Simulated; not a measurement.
**Single-point calculation, with input and output: SrZn₂As₂**

- system: SrZn₂As₂ (5 atoms in the cell)
- method: DFT, PBE, plane waves, PAW, no spin polarisation

The structure derives from a Materials Project entry.

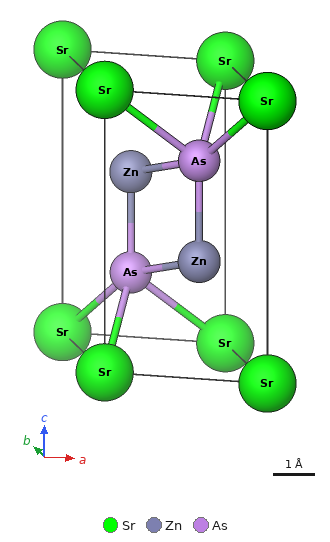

**Figure 1.** The structure as given in the input (ball-and-stick view of the cell of the calculation, seen slightly off an axis). Near neighbours in the crystal (not all of them lie inside the picture): Sr has 6 As at 3.14 Å; Zn has 4 As at 2.54 to 2.59 Å; As has 3 Sr at 3.14 Å and 4 Zn at 2.54 to 2.59 Å.

Input file
```yaml
crystal:
  lattice:
    - [4.2158774965, 0.0, 0.0]
    - [-2.1079387482, 3.6510570112, 0.0]
    - [0.0, 0.0, 7.27099062]
  atoms:
    - { symbol: Sr, position: [0.0, 0.0, 0.0] }
    - { symbol: Zn, position: [0.66666667, 0.33333333, 0.37131616] }
    - { symbol: Zn, position: [0.33333333, 0.66666667, 0.62868384] }
    - { symbol: As, position: [0.66666667, 0.33333333, 0.72789612] }
    - { symbol: As, position: [0.33333333, 0.66666667, 0.27210388] }
kpoints:
  mp_grid: { grid: [12, 12, 6] }
hamiltonian:
  xc: pbe
scf:
  occupations: { method: gaussian, width: 0.02 }
output:
  forces: true
  eigenvalues: true
  stress: true
accuracy: low
```

Launch command:
```bash
dft run input.yaml --threads 2 --pin off --max-ram 5120MiB --backend cpu --events-out ev --progress --plain --runs-dir out
```

Output
```
Engine: dft, aarch64-unknown-linux-gnu
Pseudopotentials: kind: paw
Pseudopotential: Sr, paw, valence charge 10, recommended cutoff 420 eV (normal), Sr.paw
Pseudopotential: Zn, paw, valence charge 12, recommended cutoff 420 eV (normal), Zn.paw
Pseudopotential: As, paw, valence charge 15, recommended cutoff 420 eV (normal), As.paw
Functional definition: PBE
  parameter kappa = 0.804
  parameter beta = 0.06672455060314922
  exchange = pbe_x(kappa = kappa, mu = beta*pi^2/3)
  correlation = pbe_c(beta = beta)
Crystal: 5 atoms, lattice volume = 111.918 Å³
Basis set: ecut = 420 eV, 2155 PW (Γ), exchange–correlation on 60×60×100 points (8 copies of the dense FFT grid, shifted against one another)
Bands: 39, of which v1, the nominal top of the filled ones, is band 32 counted from 1 (31 counted from 0)
Symmetry: 12 space group operations
Space group: P-3m1 (ITA 164), of the structure as read, at distance tolerance 4.8e-5 Å
k-points: 100 of 864
Non-local potential: Sr, projectors of the file, l = 0: 3, l = 1: 2, l = 2: 2
Non-local potential: Zn, projectors of the file, l = 0: 2, l = 1: 2, l = 2: 3, l = 3: 1
Non-local potential: As, projectors of the file, l = 0: 2, l = 1: 2, l = 2: 3, l = 3: 1
PAW form: soft (Blöchl's): semilocal exchange-correlation on the pseudo side does not see the compensation charge
PAW one-centre angular grid: Sr, 110 points (default); XC on 64 Gauss nodes
PAW one-centre angular grid: Zn, 590 points (default); XC on 64 Gauss nodes
PAW one-centre angular grid: As, 590 points (default); XC on 64 Gauss nodes
Initial density: superposition of atomic densities (neutral atoms: chi_scale 0, normalization atom), corrected by the library's trained network
Initial wavefunctions: pseudopotential atomic-orbital guess
Functional: x = pbe(κ = 0.804, μ = 0.2195149727645171), c = pbe(β = 0.06672455060314922)
SCF iter   1: F=—  HF=-19897.889702 eV  |F-HF|=—  |Δ(HF+E_count)|=         —  Δρ=1.61e-3  dr2=1.10e-2  ethr=1.77e-3  ⟨swp⟩=8.3  Hψ=18796  notcnv=0
preconditioner: auto → Resta (q_TF=auto, 2.486 Å⁻¹)  ε∞=5.1  [insulator: Δε(μ)=0.312 eV  Ē_g=11.193 eV  σ=0.020 eV  W_gap=1.00  n_scr=34 (ndim 8)  ℏωp=22.7 eV  f_vac=0.025  D(μ)=0.00/eV (n_scr^D=0)  ε∞_Penn≈5.1]
SCF iter   2: F=—  HF=-19897.890527 eV  |F-HF|=—  |Δ(HF+E_count)|=   8.25e-4  Δρ=9.65e-4  dr2=1.34e-3  ethr=1.72e-5  ⟨swp⟩=2.7  Hψ=7419  notcnv=0  defer=208
SCF iter   3: F=—  HF=-19897.890619 eV  |F-HF|=—  |Δ(HF+E_count)|=   9.20e-5  Δρ=5.83e-4  dr2=5.15e-4  ethr=2.10e-6  ⟨swp⟩=2.0  Hψ=5079  notcnv=0  defer=108
automatic band count: iteration 3 solves 38 bands in place of 39: the levels show a gap, and the empty bands left out lie too high to hold charge; the band table lists the bands solved (type scf.n_extra_bands for more)
SCF iter   4: F=—  HF=-19897.890833 eV  |F-HF|=—  |Δ(HF+E_count)|=   2.14e-4  Δρ=4.98e-4  dr2=2.03e-4  ethr=8.04e-7  ⟨swp⟩=2.0  Hψ=5418  notcnv=0  defer=108
SCF iter   5: F=—  HF=-19897.890760 eV  |F-HF|=—  |Δ(HF+E_count)|=   7.34e-5  Δρ=9.78e-5  dr2=1.76e-5  ethr=3.18e-7  ⟨swp⟩=2.0  Hψ=5284  notcnv=0  defer=108
SCF iter   6: F=—  HF=-19897.890746 eV  |F-HF|=—  |Δ(HF+E_count)|=   1.39e-5  Δρ=3.64e-5  dr2=2.40e-6  ethr=2.74e-8  ⟨swp⟩=2.0  Hψ=6792  notcnv=0  defer=108
SCF iter   7: F=—  HF=-19897.890747 eV  |F-HF|=—  |Δ(HF+E_count)|=   1.15e-6  Δρ=1.26e-5  dr2=2.16e-7  ethr=3.74e-9  ⟨swp⟩=2.0  Hψ=6792  notcnv=0  defer=108
SCF iter   8: F=-19897.890747 eV  HF=-19897.890747 eV  |F-HF|=2.77e-8  |Δ(HF+E_count)|=   2.98e-7  Δρ=3.38e-6  dr2=2.00e-8  ethr=1.56e-10  ⟨swp⟩=8.7  Hψ=16260  notcnv=0
SCF 1 converged in 8 iterations: F = -19897.890747 eV  dr2 = 2.00e-8
  greatest PAW one-centre occupation: 0.999 electrons in one spin orbital (limit 2), on the As atom at site 4 (counted from 0), in its partial waves of l = 2
```

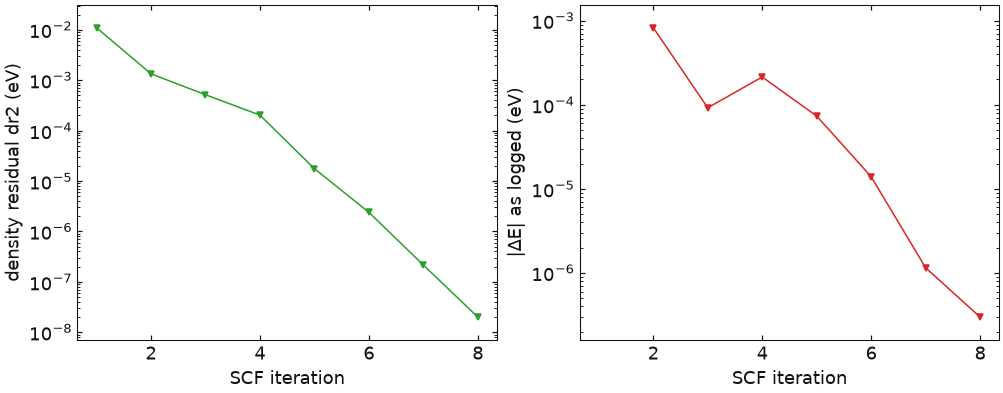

**Figure 2.** Convergence of the self-consistent field: density residual dr2 and size of the energy change against the SCF iteration. The residual falls at every step.

```
SCF converged after 8 iterations
Free energy (F): -19897.890747 eV
Harris-Foulkes:  -19897.890747 eV  (|F-HF|=2.77e-8)
Internal energy: -19897.890747 eV  (E = F + TS)
E sigma→0 (E₀):  -19897.890747 eV
Fermi energy:    9.441403 eV
--- Per-component energies (eV) ---
  E_band       = -501.658481
  E_kinetic    = 715.955192
  E_local      = -8231.083461  (includes V_loc(G=0)·N_el)
  E_nonlocal   = 86.937660
  E_hartree    = 3861.117988
  E_xc         = -607.742448
  E_vxc        = -426.731658  (∫ρ·V_xc dr)
  E_paw        = -10019.924232  (= ΣΔE_a)
  E_vpaw       = -368.975880  (= ΣTr[D̂ρ^β])
  E_aug_tail   = -0.000679  (compensation charges beyond the density's cutoff)
  E_ewald      = -5703.150767
  E_smearing   = -0.000000  (= −TS)
  E_closure    = 0.000000  (closes the sum)
  Σ components = -19897.890747   (vs F -19897.890747, Δ=0.00e0)
--- Forces (eV/Å), atoms counted from 1 ---
  atom   1  Sr     0.00000000     0.00000000     0.00000000
  atom   2  Zn     0.00000000     0.00000000    -0.03848566
  atom   3  Zn    -0.00000000    -0.00000000     0.03848566
  atom   4  As     0.00000000    -0.00000000     0.14930800
  atom   5  As    -0.00000000     0.00000000    -0.14930800
  max |Σ_I F_I| component: 5.20e-17 eV/Å
--- Stress (GPa, compression-positive) ---
        1.605148      -0.000000       0.000000
       -0.000000       1.605148      -0.000000
        0.000000      -0.000000       1.435467
  P = ⅓ Tr σ = 1.5486 GPa (15.486 kbar)
--- Band table (eV; the first three rows and the last of 100) ---
  k-point 0: bands = ["-26.0519", "-25.7189", "-25.7189", "-25.7188", "-25.7188", "-25.7054", "-25.7054", "-25.7050", "-25.7050", "-25.7047", "-25.7047", "-8.2108", "-8.0310", "-8.0310", "-2.6278", "-1.4801", "1.8679", "1.8679", "1.9174", "1.9174", "2.1183", "2.1183", "2.1394", "2.1967", "2.3104", "2.3104", "4.1605", "7.9735", "7.9735", "9.1458", "9.2788", "9.2788", "9.6078", "10.0284", "11.3307", "12.2416", "12.2416", "12.9021"]
  k-point 1: bands = ["-26.0519", "-25.7190", "-25.7190", "-25.7188", "-25.7188", "-25.7055", "-25.7054", "-25.7050", "-25.7050", "-25.7047", "-25.7047", "-8.2118", "-8.0310", "-8.0310", "-2.5745", "-1.5539", "1.8665", "1.8665", "1.9187", "1.9187", "2.0867", "2.1193", "2.1193", "2.2026", "2.3094", "2.3094", "4.3655", "8.0336", "8.0336", "8.4435", "9.1452", "9.1452", "9.6041", "10.6094", "11.5228", "12.3002", "12.3002", "12.9240"]
  k-point 2: bands = ["-26.0519", "-25.7190", "-25.7190", "-25.7187", "-25.7187", "-25.7055", "-25.7054", "-25.7050", "-25.7050", "-25.7047", "-25.7047", "-8.2138", "-8.0310", "-8.0310", "-2.4379", "-1.7309", "1.8638", "1.8638", "1.9210", "1.9210", "2.0071", "2.1212", "2.1212", "2.2054", "2.3074", "2.3074", "4.8365", "7.5538", "8.2056", "8.2056", "8.8442", "8.8442", "9.6200", "10.8956", "12.2471", "12.2471", "12.3099", "13.3419"]
  k-point 99: bands = ["-26.0428", "-25.7187", "-25.7186", "-25.7186", "-25.7152", "-25.7053", "-25.7053", "-25.7052", "-25.7047", "-25.7047", "-25.7017", "-8.1980", "-8.1980", "-8.1183", "-1.3614", "-1.3614", "1.9921", "2.0097", "2.0097", "2.0443", "2.0691", "2.1205", "2.1205", "2.2414", "2.4138", "2.4138", "4.2484", "4.2484", "5.5542", "6.5164", "7.3423", "7.3423", "11.2737", "11.2737", "13.6860", "13.9225", "13.9896", "13.9896"]
```

Key numbers

- outcome: converged
- space group (tolerance 0.01 Å): P-3m1 (164)
- electrons treated: 64
- free energy: −19897.8907 eV
- Fermi energy: 9.441 eV
- gap on the k-point mesh: 0.33 eV
- pressure: 1.55 GPa
- largest force (length of the vector): 0.149 eV/Å
- hardware: 2 threads of Arm Neoverse V2, 24 GiB of memory available, shared host
- wall time: 12 s (CPU time 24 s)
- peak memory: 0.59 GiB

Notes

Settings chosen away from the usual ones: accuracy set to low; basis.ecutwfc removed. These settings are looser than, or depart from, a standard set-up, so the numbers are not reference values for this system. The input asks for low accuracy.
